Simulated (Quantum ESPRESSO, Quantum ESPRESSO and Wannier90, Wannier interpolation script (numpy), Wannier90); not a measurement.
**Turning the moments of MnRh**

Aim: see how the Hall vector of MnRh follows the direction of the moments.

Calculated with Quantum ESPRESSO and Wannier90; PBE, plane waves, spinors with spin–orbit coupling; Wannier interpolation.

## (1) The structure

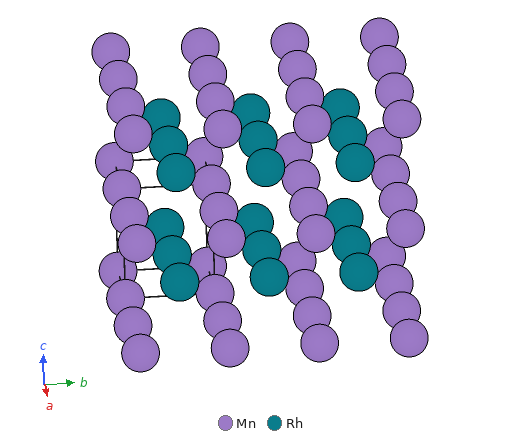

The cell as given, slightly off an axis (manganese light purple, rhodium blue). 3×3×2 cells are drawn. Some periodic images of atoms are drawn too.

The cell is taken from the Crystallography Open Database. 

## (2) Self-consistent run, Quantum ESPRESSO

Anomalous and spin Hall currents need spin–orbit coupling here, so the states are spinors from the start. The run fixes the density and the energy scale for the windows of the Wannier step. With the coupling on, the direction of the moments lowers the symmetry and decides which components may be finite.

Starting order: parallel moments, majority spin along (0.00, 0.00, 1.00).

Input file scf.in:

```
&control
  calculation = 'scf', prefix = 'w', outdir = './tmp', pseudo_dir = './pseudo'
/
&system
  ibrav = 0, nat = 2, ntyp = 2
  ecutwfc = 82
  occupations = 'smearing', smearing = 'fd', degauss = 0.003675
  nbnd = 55
  noncolin = .true., lspinorb = .true.
  starting_magnetization(1) = 0.350, angle1(1) = 0.0000, angle2(1) = 0.0000
/
&electrons
  conv_thr = 1e-09, mixing_beta = 0.4, mixing_mode = 'plain', electron_maxstep = 100
/
CELL_PARAMETERS angstrom
 2.77892965 0.00000000 0.00000000
 0.00000000 2.77892965 0.00000000
 0.00000000 0.00000000 3.56000000
ATOMIC_SPECIES
 Mn 1.0 Mn.upf
 Rh 1.0 Rh.upf
ATOMIC_POSITIONS crystal
 Mn 0.00000000 0.00000000 0.00000000
 Rh 0.50000000 0.50000000 0.50000000
K_POINTS automatic
 8 8 6 0 0 0
```

Launch:

```bash
OMP_NUM_THREADS=1 mpirun -n 4 pw.x -nk 4 -in scf.in > scf.out
```

The program printed:

```text
[excerpt: banner, timings and solver notes left out]
Program PWSCF v.7.5 starts
     bravais-lattice index     =            0
     lattice parameter (alat)  =       5.2514  a.u.
     unit-cell volume          =     185.5247 (a.u.)^3
     number of atoms/cell      =            2
     number of atomic types    =            2
     number of electrons       =        32.00
     number of Kohn-Sham states=           55
[...]
Called by *egterg:
     Called by h_psi:
                                        0.00s GPU  (     693 calls)
     General routines
     Parallel routines
=------------------------------------------------------------------------------=
   JOB DONE.
=------------------------------------------------------------------------------=
=------------------------------------------------------------------------------=
   JOB DONE.
=------------------------------------------------------------------------------=
[key lines of the parts left out:]
total magnetization       =     0.00    -0.00     3.60 Bohr mag/cell
!    total energy              =    -452.38600026 Ry
the Fermi energy is    19.1381 ev
convergence has been achieved in  13 iterations
```

Run time: 39 s. Hardware: 4 MPI ranks of Intel Xeon 6975P-C (Granite Rapids), shared host.

Read from the output:

```
Fermi energy           : 19.14 eV
magnetization          : 0, 0, 3.6 μB
absolute magnetization : 3.73 μB
```

The run ends ferromagnetic, in the typed pattern.

## (3) States on the Wannier mesh

This interface needs every point of a uniform mesh, without symmetry, and many empty states for the outer window.

Input file nscf.in:

```
&control
  calculation = 'nscf', prefix = 'w', outdir = './tmp', pseudo_dir = './pseudo', verbosity = 'low'
/
&system
  ibrav = 0, nat = 2, ntyp = 2
  ecutwfc = 82
  occupations = 'smearing', smearing = 'fd', degauss = 0.003675
  nbnd = 90
  noncolin = .true., lspinorb = .true.
  starting_magnetization(1) = 0.350, angle1(1) = 0.0000, angle2(1) = 0.0000
  nosym = .true., noinv = .true.
/
&electrons
  conv_thr = 1e-09, mixing_beta = 0.4, mixing_mode = 'plain', electron_maxstep = 100, diago_full_acc = .true.
/
CELL_PARAMETERS angstrom
 2.77892965 0.00000000 0.00000000
 0.00000000 2.77892965 0.00000000
 0.00000000 0.00000000 3.56000000
ATOMIC_SPECIES
 Mn 1.0 Mn.upf
 Rh 1.0 Rh.upf
ATOMIC_POSITIONS crystal
 Mn 0.00000000 0.00000000 0.00000000
 Rh 0.50000000 0.50000000 0.50000000
K_POINTS crystal
100
 0.0000000000 0.0000000000 0.0000000000 0.01000000
 0.0000000000 0.0000000000 0.2500000000 0.01000000
 0.0000000000 0.0000000000 0.5000000000 0.01000000
 ... (the rest of the uniform mesh)
```

Launch:

```bash
OMP_NUM_THREADS=1 mpirun -n 4 pw.x -nk 4 -in nscf.in > nscf.out
```

The program printed:

```text
[excerpt: banner, timings and solver notes left out]
[banner, memory and clock lines left out]
     bravais-lattice index     =            0
     lattice parameter (alat)  =       5.2514  a.u.
     unit-cell volume          =     185.5247 (a.u.)^3
     number of atoms/cell      =            2
     number of atomic types    =            2
     number of electrons       =        32.00
     number of Kohn-Sham states=           90
     kinetic-energy cutoff     =      82.0000  Ry
     charge density cutoff     =     328.0000  Ry
[...]
new r_m :   0.3936 (alat units)  2.0668 (a.u.) for type    2
     The potential is recalculated from file :
     ./tmp/w.save/charge-density
     Starting wfcs are   40 randomized atomic wfcs +   50 random wfcs
     Band Structure Calculation
     End of band structure calculation
     Number of k-points >= 100: set verbosity='high' to print the bands.
     the Fermi energy is    19.1431 ev
     (compare with:    19.1381 eV, computed in scf)
     XML data file, pseudopotentials, collected wavefunctions
                                        0.00s GPU  (     891 calls)
                                        0.00s GPU  (     891 calls)
```

It took 71 s on 4 MPI ranks; 4.7 min of CPU time.

## (4) The interface to Wannier90

Overlaps between neighbouring points give spreads and the position operator; the spin matrices serve the spin current.

Input file pw2wan.in:

```
&inputpp
  outdir = './tmp', prefix = 'w', seedname = 'w'
  write_mmn = .true., write_amn = .true., write_spn = .true., spn_formatted = .true.
/
```

Launch:

```bash
OMP_NUM_THREADS=1 mpirun -n 4 pw2wannier90.x -in pw2wan.in > pw2wannier90.out
```

The program printed:

```text
[excerpt: banner, timings and solver notes left out]
[banner, memory and clock lines left out]
     Reading nscf_save data
     ./tmp/w.save/
     IMPORTANT: XC functional enforced from input :
     Exchange-correlation= PBE
                           (   1   4   3   4   0   0   0)
     Any further DFT definition will be discarded
     Please, verify this is what you really want
     Reading collected, re-writing distributed wavefunctions
      Spin CASE ( non-collinear )
  Wannier mode is: standalone
  -----------------
  *** Reading nnkp
  -----------------
[...]
0.000000    0.000000    0.000000  1  1  1    1.000000
[... cut ...]
  *** Compute  A projections
  Number of local k points =      100
  AMN calculated
  ---------------
  *** Compute  M
  ---------------
  Number of local k points =      100
  MMN calculated
  ------------------
  *** Compute  Spin
  ------------------
  Number of local k points =      100
  SPIN calculated
  *** Orbital terms are not computed
  *** SHC terms are not computed
  ----------------
  *** Write bands
  ----------------
  *** Plot info is not printed
  *** Parity info is not printed
  ------------
  *** Stop pp
  ------------
     Internal routines:
     Internal routines:
```

Elapsed: 18 s, on 4 MPI ranks.

## (5) Wannier90

Wannier90 first disentangles the subspace, then fixes the gauge.

Input file w.win:

```
num_wann = 36
num_bands = 74
exclude_bands = 1-16
dis_win_max = 65.84
dis_froz_max = 22.14
dis_num_iter = 200
dis_conv_tol = 1e-7
dis_mix_ratio = 0.8
num_iter = 200
conv_tol = 1e-6
conv_window = 4
num_print_cycles = 50
guiding_centres = true
spinors = true
spn_formatted = true
write_u_matrices = true
begin projections
f=0.000000,0.000000,0.000000:s;p;d
f=0.500000,0.500000,0.500000:s;p;d
end projections
begin unit_cell_cart
ang
 2.77892965 0.00000000 0.00000000
 0.00000000 2.77892965 0.00000000
 0.00000000 0.00000000 3.56000000
end unit_cell_cart
begin atoms_frac
Mn 0.00000000 0.00000000 0.00000000
Rh 0.50000000 0.50000000 0.50000000
end atoms_frac
mp_grid = 5 5 4
begin kpoints
 0.0000000000 0.0000000000 0.0000000000
 0.0000000000 0.0000000000 0.2500000000
 0.0000000000 0.0000000000 0.5000000000
 ... (the rest of the uniform mesh)
end kpoints
```

Launch:

```bash
OMP_NUM_THREADS=1 mpirun -n 4 wannier90.x w > wannier90.out
```

The program printed:

```text
[excerpt: banners, tables of k-points and intermediate centres left out]
                                    SYSTEM
                                    ------
                              Lattice Vectors (Ang)
                    a_1     2.778930   0.000000   0.000000
                    a_2     0.000000   2.778930   0.000000
                    a_3     0.000000   0.000000   3.560000
                   Unit Cell Volume:      27.49192  (Ang^3)
                        Reciprocal-Space Vectors (Ang^-1)
                    b_1     2.261009   0.000000   0.000000
[...]
 All done: wannier90 exiting
```

Numbers from this step:

```
gauge-invariant spread : 23.91 Å²
diagonal spread        : 0.003948 Å²
off-diagonal spread    : 5.790 Å²
total spread           : 29.71 Å²
```

Interpolated by postw90 (geninterp) along a path through the zone, the model misses the run's bands near the Fermi energy by 16 meV r.m.s. (115 meV at most).

## (6) Interpolation on dense meshes

The Berry curvature peaks sharply where spin–orbit coupling splits states near the Fermi energy, so the sum is repeated on finer meshes, and a temperature smooths the occupation step.

A script takes Wannier90's subspace and gauge as they are, with no iterations of its own, and reads the exact spin matrices. Pairs of states closer than 0.02 eV are damped in the spin and orbital sums (the key broadening serves the optics alone). Meshes are rounded to multiples of the Wannier mesh, and the results are averaged over the point group, which imposes its zeros and equalities. Vectors are given as (σ_yz, σ_zx, σ_xy). The axis is that of the majority spin, which the programs print as a positive magnetization (up less down electrons); the magnetic moment of electrons points against their spin, so papers that count along it give the other sign.

Input file berry.in:

```
seed = w
model = wannier90
reduce_mesh = true
fermi_energy = 19.13813
temperature = 300
threads = 4
electrons = 16
moments = 0.000 0.000 3.372  0.000 0.000 0.147
meshes = 35 35 28  75 75 60  110 110 88
outer_window = 10.92 65.84
frozen_window = 10.92 22.14
broadening = 0.2
plane = -0.0 -0.5 -0.5  0 1 0  0 0 1
plane_points = 61
node_window = 0.2
node_mesh = 14
```

Launch:

```bash
python berry.py berry.in
```

The program printed:

```text
Wannier interpolation of Berry-phase quantities

 bands 74, functions 36, k-points 100 (5 5 4), neighbours 6
 states in the outer window: 69 to 73; frozen: 20 to 24
 subspace: Omega_I = 23.9111 A^2 [...]; least singular value of the projections 1.65e-01; [...]; share on the trial orbitals 0.9918
 total spread 29.7055 A^2
   n      centre (A)                     spread (A^2)
   1   -0.0059   -0.6013    0.0029     0.8264
   2   -0.0166    0.6347   -0.0015     0.8677
   3   -0.0037   -0.0018   -0.6019     0.8568
   4   -0.0006    0.0012    0.6471     0.9043
   5    0.6040   -0.0007   -0.0025     0.8282
   6    0.6372    0.0134    0.0003     0.8691
[...]
sums are averaged over 16 operations of the point group (8 with time reversal)
 Fermi level of the model for 16 electrons at 300 K: 19.1478 eV (+10 meV from the typed one)
 model ready after 16 s

 anomalous Hall conductivity at the Fermi level (S/cm)
   mesh            T = 0: yz          zx          xy    |  T: yz          zx          xy       seconds   points summed
   35   35   28          0.0         0.0     -1021.9  |         0.0         0.0     -1207.8      22.8     34300
   75   75   60          0.0         0.0     -1317.1  |         0.0         0.0     -1181.7      19.1     28800
  110  110   88          0.0         0.0     -1286.5  |         0.0         0.0     -1205.2      60.7     93600
 mesh 35 35 28: spin Hall z:xy x:yz y:zx     513.5    2218.3      39.0; orbital    1773.2    2261.2    2139.9; Nernst   0.000   0.000   2.624
 mesh 75 75 60: spin Hall z:xy x:yz y:zx     522.9    2196.9      18.3; orbital    1740.1    2169.1    2043.8; Nernst   0.000   0.000   2.658
 mesh 110 110 88: spin Hall z:xy x:yz y:zx     515.7    2181.1      13.4; orbital    1790.5    2193.4    2130.3; Nernst   0.000   0.000   2.067
 largest part removed by the averaging on the shifted mesh 35 35 28 (noise of model and mesh): ahc 10, shc 82, ohc 60

 at the Fermi level, T = 300 K: states below 16.000, density of states 2.505 /eV a cell
 anomalous Nernst conductivity yz zx xy (A/(m K)):     0.000     0.000     2.067
 plasma energies xx yy zz (eV):    5.973    5.973    6.787
 spin moment of the model (muB):    0.000    0.000    3.554
 orbital moment about the atoms (muB):   0.0000   0.0000   0.0244
 spin Hall conductivity ((hbar/e) S/cm); rows current, columns field
   x         0.0        0.0        0.0
             0.0        0.0     2181.1
             0.0      -13.4        0.0
   y         0.0        0.0    -2181.1
             0.0        0.0        0.0
            13.4        0.0        0.0
   z         0.0      515.7        0.0
          -515.7        0.0        0.0
             0.0        0.0        0.0
 orbital (atom-centred) Hall conductivity ((hbar/e) S/cm); rows current, columns field
   x         0.0        0.0        0.0
             0.0        0.0     2193.4
             0.0    -2130.3        0.0
   y         0.0        0.0    -2193.4
             0.0        0.0        0.0
          2130.3        0.0        0.0
   z         0.0     1790.5        0.0
         -1790.5        0.0        0.0
             0.0        0.0        0.0
[...]
curvature map on 61 x 61 points: largest |Omega| x y z (A^2)        6.3    14461.6     4614.2

 touching points of neighbouring bands within 0.2 eV: 40 found (8 s; the search isn't exhaustive)
    k (fractional)              lower band  E-EF (eV)  Chern number
   0.0001   0.0000  -0.2804       17      -0.031 line or unresolved
  -0.0001   0.0000  -0.4081       19      -0.183       +1
  -0.4190  -0.4187  -0.1186       13      -0.143       -1
   0.4398  -0.4062   0.0000       12      -0.048 line or unresolved
  -0.4148   0.4386  -0.0001       12       0.038 line or unresolved
  -0.0003   0.0956   0.3175       17       0.053 line or unresolved
   0.0959  -0.0010   0.3200       17       0.049 line or unresolved
  -0.3748  -0.3741   0.3858       16       0.034 line or unresolved
   0.0000   0.0000   0.3689       19      -0.143       -1
   0.0000   0.0001   0.2804       17      -0.031 line or unresolved
  -0.4999  -0.4958   0.0800       11       0.008       +1
   0.0046   0.0054  -0.3739       18      -0.190 line or unresolved
  -0.4994  -0.1697  -0.4965       16       0.143 line or unresolved
  -0.0645   0.0210   0.0001       15       0.102 line or unresolved
   0.0227  -0.0637  -0.0001       15       0.102 line or unresolved
   0.0003   0.4422  -0.4627       15       0.108       +1
   0.4423   0.0002  -0.4622       15       0.109       +1
  -0.0736   0.4427  -0.4922       16       0.070 line or unresolved
   0.0005   0.0610   0.3908       18      -0.188       -1
   0.0626   0.0002   0.3920       18      -0.184       -1
   0.4414  -0.0433   0.4954       16       0.099 line or unresolved
  -0.0001   0.0529  -0.3753       19      -0.102       -1
   0.0500   0.0001  -0.3729       19      -0.102       -1
  -0.3733   0.3745  -0.3864       16       0.028 line or unresolved
  -0.0606  -0.0004   0.3907       18      -0.189       -1
  -0.4924   0.1690   0.4970       16       0.140 line or unresolved
   0.3764  -0.3752  -0.3844       16       0.046 line or unresolved
   0.3734   0.3729  -0.3872       16       0.021 line or unresolved
  -0.4250  -0.4251   0.0475       12      -0.001 line or unresolved
  -0.2655   0.0019  -0.5000       17       0.035 line or unresolved
   0.0000  -0.2670   0.4998       17       0.039 line or unresolved
   0.0965   0.2387   0.3591       17      -0.112 line or unresolved
   0.0071   0.0696   0.0000       15       0.096 line or unresolved
   0.0693   0.0087   0.0000       15       0.096 line or unresolved
   0.2370   0.0976   0.3576       17      -0.117 line or unresolved
   0.0975  -0.2380  -0.3576       17      -0.115 line or unresolved
  -0.2384   0.0967  -0.3588       17      -0.113 line or unresolved
   0.0000   0.0000  -0.1209       15       0.150       +1
   0.3727   0.3741   0.3869       16       0.023 line or unresolved
  -0.3755  -0.3752  -0.3848       16       0.042 line or unresolved

 done after 130 s
```

Run time: 2.2 min. Hardware: 4 threads; peak memory 0.49 GiB.

The model follows the run's bands within 1.5 eV of the Fermi energy to 16 meV r.m.s. and 115 meV at worst, inside the 50 and 400 meV that were set as limits.

On the meshes from coarse to fine the Hall conductivity along the spin axis at 300 K reads -1208, -1182 and -1205 S/cm. The last step changes it by about 2 %, so at the Fermi energy the sum has settled for this model.

On the meshes from coarse to fine the spin Hall component z:xy at 300 K reads 514, 523 and 516 (hbar/e) S/cm. The last step changes it by about 1 %, so at the Fermi energy the sum has settled for this model.

T = 300 K, mesh [110, 110, 88]. Table of anomalous Hall conductivity, xy by shift of the Fermi energy, zero at the neutral filling:

| shift of the Fermi energy (eV) | anomalous Hall conductivity, xy (S/cm) |
| --- | --- |
| -1.50 | 1194 |
| -1.25 | 685 |
| -1.00 | -275 |
| -0.75 | -586 |
| -0.50 | -1211 |
| -0.25 | -1210 |
| 0.00 | -1205 |
| 0.25 | -1033 |
| 0.50 | -485 |
| 0.75 | -605 |
| 1.00 | -432 |
| 1.25 | -193 |
| 1.50 | -158 |

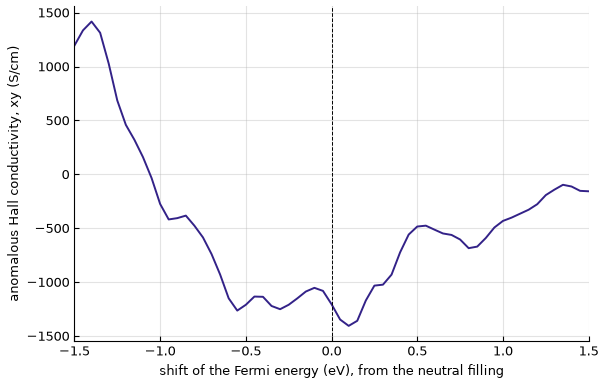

Anomalous Hall conductivity, xy against shift of the Fermi energy.

T = 300 K, mesh [110, 110, 88]. Table of spin Hall conductivity, z:xy by shift of the Fermi energy, zero at the neutral filling:

| shift of the Fermi energy (eV) | spin Hall conductivity, z:xy ((hbar/e) S/cm) |
| --- | --- |
| -1.4 | -0.300 |
| -1.2 | -32.0 |
| -1.0 | -200 |
| -0.8 | -116 |
| -0.6 | 450 |
| -0.4 | 456 |
| -0.2 | 386 |
| 0.0 | 516 |
| 0.2 | 490 |
| 0.4 | 371 |
| 0.6 | 189 |
| 0.8 | 149 |
| 1.0 | 154 |
| 1.2 | 124 |
| 1.4 | 210 |

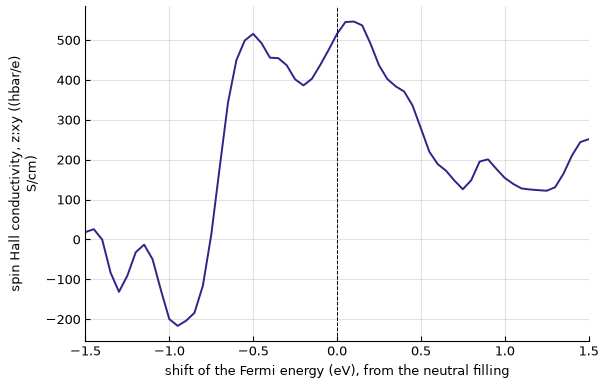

Spin Hall conductivity, z:xy against shift of the Fermi energy.

## (7) The state with spin–orbit coupling, Quantum ESPRESSO

The moments are set along another axis, and the chain is run anew.

Starting order: parallel moments, majority spin along (1.00, 0.00, 0.00).

scf.in: that of step 2 with these lines changed.

```diff
@@ -9,3 +9,3 @@
   noncolin = .true., lspinorb = .true.
-  starting_magnetization(1) = 0.350, angle1(1) = 0.0000, angle2(1) = 0.0000
+  starting_magnetization(1) = 0.350, angle1(1) = 90.0000, angle2(1) = 0.0000
 /
```

Launch:

```bash
OMP_NUM_THREADS=1 mpirun -n 4 pw.x -nk 4 -in scf.in > scf.out
```

The program printed:

```text
[excerpt: banner, timings and solver notes left out]
[banner, memory and clock lines left out]
     bravais-lattice index     =            0
     lattice parameter (alat)  =       5.2514  a.u.
     unit-cell volume          =     185.5247 (a.u.)^3
     number of atoms/cell      =            2
     number of atomic types    =            2
     number of electrons       =        32.00
[...]
xc contribution           =     -74.52040965 Ry
     ewald contribution        =    -327.32458585 Ry
     total magnetization       =     3.59     0.00    -0.00 Bohr mag/cell
     absolute magnetization    =     3.73 Bohr mag/cell
     convergence has been achieved in  14 iterations
     XML data file, charge density, pseudopotentials, collected wavefunctions
                                        0.00s GPU  (    1227 calls)
                                        0.00s GPU  (    1227 calls)
[key lines of the parts left out:]
!    total energy              =    -452.38600869 Ry
the Fermi energy is    19.1390 ev
```

Run time: 69 s. Hardware: 4 MPI ranks; 4.6 min of CPU time.

Numbers from this step:

* Fermi energy: 19.14 eV
* magnetization: 3.59, 0, 0 μB
* absolute magnetization: 3.73 μB

The run ends ferromagnetic, in the typed pattern.

(Part 1 of 2 ends here.)

[Logs and program files are shortened in this print: banners, set-up blocks, solver, clock and traceback lines can be left out without a mark of their own.]

[Logs are printed without paths, hosts, clocks, repeated set-up lines and the standing remarks that a program may print on its own settings, such as how far it seeks lower states.]

[Hosts, paths, dates, database ids (printed as entryN), source tags and the programs' standing remarks are cut or masked in the printed files.]

[Where a cell is said to come from a database of computed structures, the database is the Materials Project.]

[Lattice constants of own cells that a recipe calls measured were typed without a cited source.]
